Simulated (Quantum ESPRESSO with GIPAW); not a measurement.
# ZnC₂O₄: ¹³C shift tensor and powder pattern

ZnC₂O₄ (space group P2₁/c, No. 14). Shieldings were computed by the GIPAW method with PBEsol in Quantum ESPRESSO, after the atoms had been relaxed in the given cell. The plot shows what the C site would give in a powder that doesn't spin, from the shielding tensor alone; couplings to other nuclei are left out, and 2.0 ppm of broadening is added. No reference line is used, so all values count from the isotropic shift.

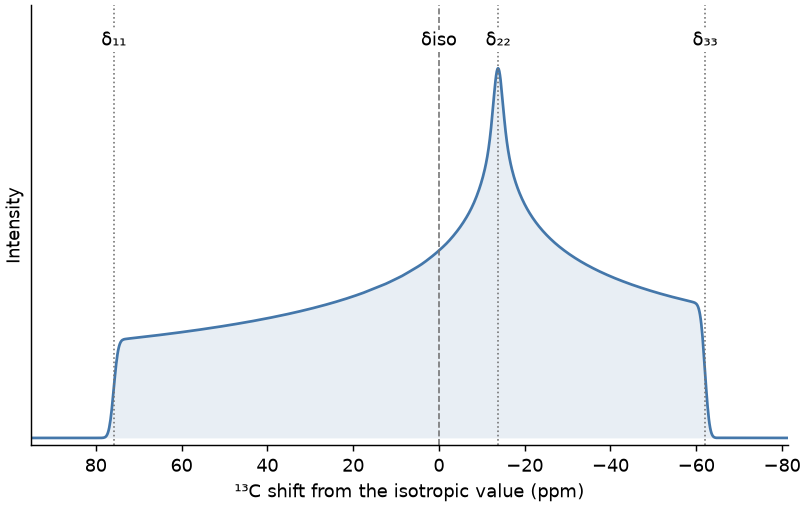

Each C atom has two O and one C at 1.26 to 1.55 Å. The pattern's two ends give δ₁₁ = 75.8 ppm and δ₃₃ = −62.0 ppm, its peak δ₂₂ = −13.8 ppm. The span is 137.8 ppm. Fast spinning at the magic angle would gather all this into one line at zero, the mean of the three. The most shielded direction (δ₃₃) stands at right angles to the plane of the three O and C neighbours. The run says nothing on whether this crystal structure is the stable one.

Wall times in the study that this comes from, which may hold more runs than are used here (PBEsol, ZnC2O4, 14 atoms, k-mesh 5×4×4, cutoff 55 Ry), all on 4 MPI ranks of Intel Xeon Platinum 8259CL at 2.50GHz (Skylake/Cascade Lake), shared host:

| program | run | wall time |
| --- | --- | --- |
| Quantum ESPRESSO | SCF | 6.1 min |
| Quantum ESPRESSO's gipaw.x | NMR shieldings | 42 min |

Each time is that of one step. Some steps read the files of earlier runs, which need not all be listed here.

[This study's Quantum ESPRESSO runs used a patched development version (8.0dev).]
